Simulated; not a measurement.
# BaS (Fm-3m): convergence test of the k-point mesh, by script

How fine a k-point mesh does BaS (Fm-3m) need? A script is to give a convergence test of the k-point mesh; the system is BaS (Fm-3m).

Computed with an electronic-structure code through its Python package. Level of theory: DFT PBE, plane waves, PAW.

### Step 1. Starting point

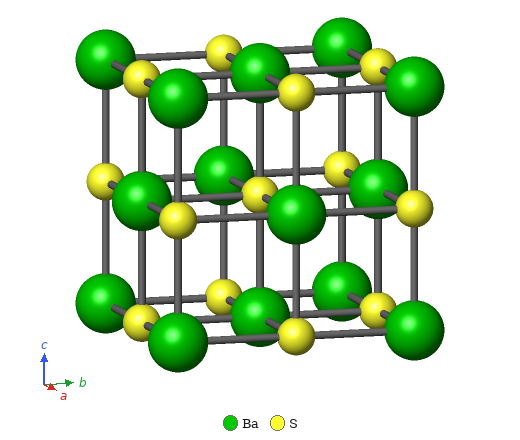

The structure that the script starts from, seen slightly off an axis (barium green, sulfur yellow). The cell is the conventional one. Atoms on cell faces are repeated.

The script holds or builds the structure itself.

### Step 2. The script

Contents of kconv_bas.py:

```python
"""Convergence of BaS with the k-point mesh."""

import warnings

import dft
from ase import Atoms
import matplotlib.pyplot as plt

warnings.simplefilter("ignore", dft.DeckWarning)

atoms = Atoms(
    ["Ba", "S"],
    scaled_positions=[
        [0.0, 0.0, 0.0],
        [0.5, 0.5, 0.5],
    ],
    cell=[
        [0.0, 3.19375, 3.19375],
        [3.19375, 0.0, 3.19375],
        [3.19375, 3.19375, 0.0],
    ],
    pbc=True,
)
cell = dft.Crystal.from_ase(atoms)

model = cell.calculation()
model = model.functional("pbe")
model = model.pseudopotentials("paw")
model = model.occupations("fixed")

rows = []
for value in [(2, 2, 2), (3, 3, 3), (4, 4, 4), (5, 5, 5), (6, 6, 6), (8, 8, 8)]:
    summary = model.kpoints(mesh=value).run().report
    rows.append((value, summary["free_energy_ev"] / len(summary["lattice"]["sites"]), summary["n_iterations"], summary["n_kpoints"]))

print("        mesh   F/atom (eV)    iterations      k-points")
for row in rows:
    print(f"{str(row[0]):>12s}  {row[1]:12.5f}  {row[2]:12d}  {row[3]:12d}")

# the last row is the reference
for row in rows[:-1]:
    shift = 1000 * (row[1] - rows[-1][1])
    print(f"{row[0]}: {shift:+.2f} meV/atom" + ("  (within 5 meV)" if abs(shift) < 5 else ""))
plt.figure(figsize=(4.5, 3))
plt.plot([str(row[0]) for row in rows], [1000 * (row[1] - rows[-1][1]) for row in rows], "o-")
plt.xlabel("mesh")
plt.ylabel("F - F(last) (meV/atom)")
plt.tight_layout()
plt.savefig("kconv.png", dpi=100)
```

### Step 3. The input behind the calls

The package turns the script's settings into the engine's input (first run):

```yaml
crystal:
  lattice:
    - [0.0, 3.19375, 3.19375]
    - [3.19375, 0.0, 3.19375]
    - [3.19375, 3.19375, 0.0]
  atoms:
    - { symbol: Ba, position: [0.0, 0.0, 0.0] }
    - { symbol: S, position: [0.5, 0.5, 0.5] }
kpoints:
  mp_grid:
    grid: [2, 2, 2]
hamiltonian:
  xc: pbe
  pseudopotentials:
    kind: paw
scf:
  occupations:
    method: fixed
```

### Step 4. The run

Started as:

```console
$ python kconv_bas.py
```

Output:

```text
        mesh   F/atom (eV)    iterations      k-points
   (2, 2, 2)   -3427.79803             6             3
   (3, 3, 3)   -3427.91629             6             4
   (4, 4, 4)   -3427.92837             6             8
   (5, 5, 5)   -3427.93011             6            10
   (6, 6, 6)   -3427.93041             6            16
   (8, 8, 8)   -3427.93048             6            29
(2, 2, 2): +132.45 meV/atom
(3, 3, 3): +14.18 meV/atom
(4, 4, 4): +2.10 meV/atom  (within 5 meV)
(5, 5, 5): +0.36 meV/atom  (within 5 meV)
(6, 6, 6): +0.07 meV/atom  (within 5 meV)
```

It took 3.9 s on 1 thread of Arm Neoverse V2, shared host; peak memory 0.41 GiB.

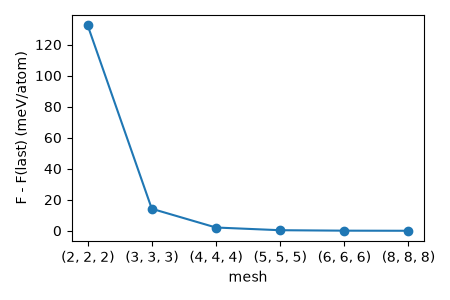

kconv.png, as the script drew it.

### Step 5. Inputs of later runs

The engine's inputs for some of the other runs:

Run 2, against run 1:

```diff
@@ -11 +11 @@
-    grid: [2, 2, 2]
+    grid: [3, 3, 3]
```

Run 5, against run 1:

```diff
@@ -11 +11 @@
-    grid: [2, 2, 2]
+    grid: [6, 6, 6]
```

Run 6, against run 1:

```diff
@@ -11 +11 @@
-    grid: [2, 2, 2]
+    grid: [8, 8, 8]
```

Lines on the test bed's own set-up are left out of the output.

### Step 6. The engine's runs

The 6 runs, in the order started:

```
run     k mesh  energy from run 6 (meV/atom)  gap on the mesh (eV)  SCF cycles  CPU time (s)
  1  [2, 2, 2]                        132.45                  2.07           6           0.3
  2  [3, 3, 3]                         14.18                  2.49           6          0.22
  3  [4, 4, 4]                          2.10                  2.20           6          0.32
  4  [5, 5, 5]                          0.36                  2.32           6          0.37
  5  [6, 6, 6]                          0.07                  2.21           6          0.53
  6  [8, 8, 8]                          0.00                  2.21           6          0.85
```

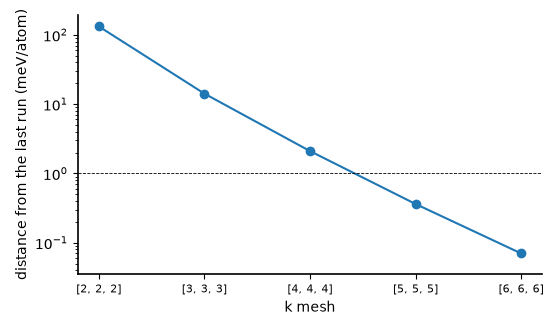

How far each run lies from the last one; the dashed line marks 1 meV/atom.

### Step 7. Results

```
                              quantity           value
                         runs compared               6
       last run but one, from the last  +0.07 meV/atom
within 5 meV/atom of the last run from       [4, 4, 4]
```

What this shows: From 4×4×4 on it stays within 5 meV an atom of the value at 8×8×8; the first row (2×2×2) is off by 132.5 meV and the last but one by 0.07 meV. Shifts are counted from the finest mesh, which is itself no proven limit.
